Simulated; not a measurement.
# Phonon branches of CuI

Marshite (CuI) in the cubic space group F4̄3m; a = 5.862 Å. Frequencies computed with LDA by density-functional perturbation theory on 4 × 4 × 4 wavevectors (a plane-wave cutoff of 420 eV and 8 × 8 × 8 k-points), at the computed lattice constants. The density of states beside it is slightly smoothed.

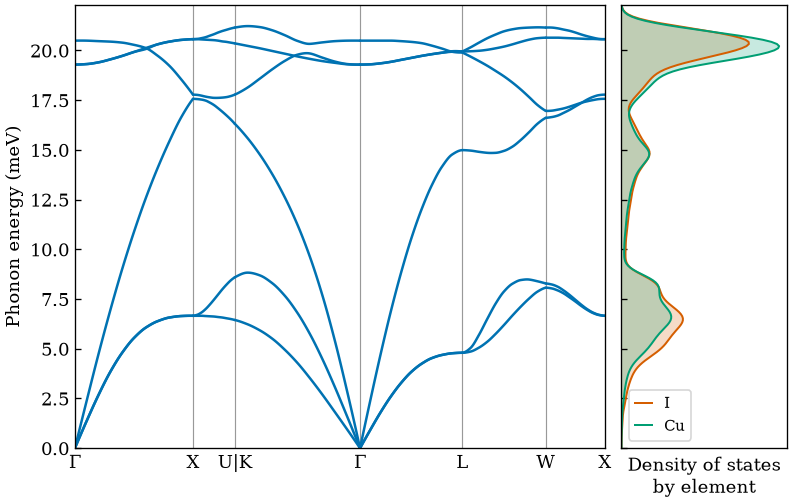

The primitive cell holds two atoms, which makes six branches: three acoustic ones and three optical ones. The top of the dispersion is 21.2 meV, reached between K and Γ, about 10 % of the way from K. Along Γ–X, for example, the two lowest branches coincide: they are the transverse acoustic pair, which reaches 6.7 meV at X. The zero-point energy comes to 21.6 meV per atom. Close to Γ the long-range electric field of the longitudinal optical vibrations matters: towards X the highest mode starts at 20.5 meV, while without that field no zone-centre mode would lie above 19.3 meV.

Cost of the run (DFPT phonons, LDA, CuI, 2 atoms, k-mesh 8×8×8, cutoff 420 eV, q-mesh 4×4×4): 2.3 min of wall time on 4 threads of Arm Neoverse V2, shared host.
